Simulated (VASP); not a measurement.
# TaN: density of states

TaN (space group P6̄m2, No. 187); a = 2.912 Å and c = 2.856 Å. Computed with LDA in VASP (a plane-wave cutoff of 520 eV and 18 × 18 × 16 k-points). The cell was relaxed with LDA. Zero is the Fermi level.

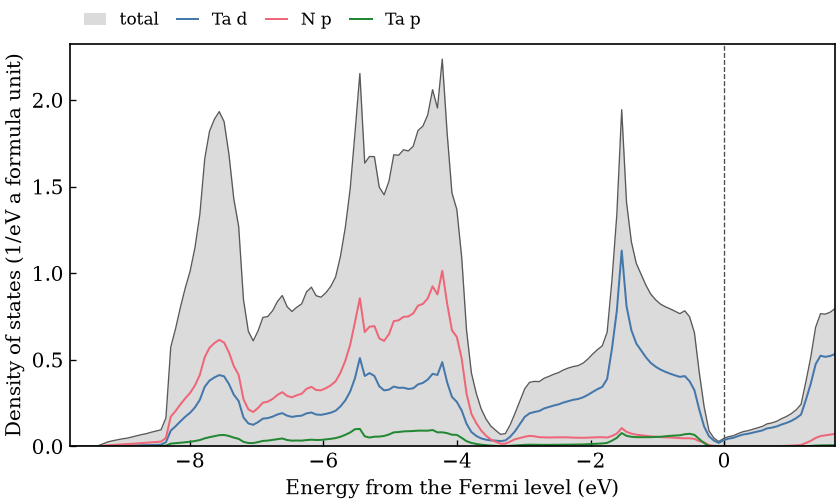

At the Fermi level there are 0.048 states per eV and formula unit; within 0.3 eV of it the states are mostly Ta d (about 70 %). That is little: over the 2 eV below, the mean is 0.76, so the Fermi level sits in a dip. From about −9.3 eV up to zero the filled states follow one another without a break and hold 8 electrons a formula unit. The uppermost eV alone is mostly Ta d (about 55 %). The run's other 8 electrons a formula unit lie deeper. Shares are parts of the total, and like the curves by orbital they count only what lies inside spheres round the atoms. No spin–orbit coupling is included, which for Ta changes the states noticeably.

Cost of the run (VASP, SCF and DOS, LDA, TaN, 2 atoms, k-mesh 18×18×16, cutoff 520 eV): 32 s of wall time on 2 MPI ranks of Intel Xeon 6975P-C (Granite Rapids), shared host.
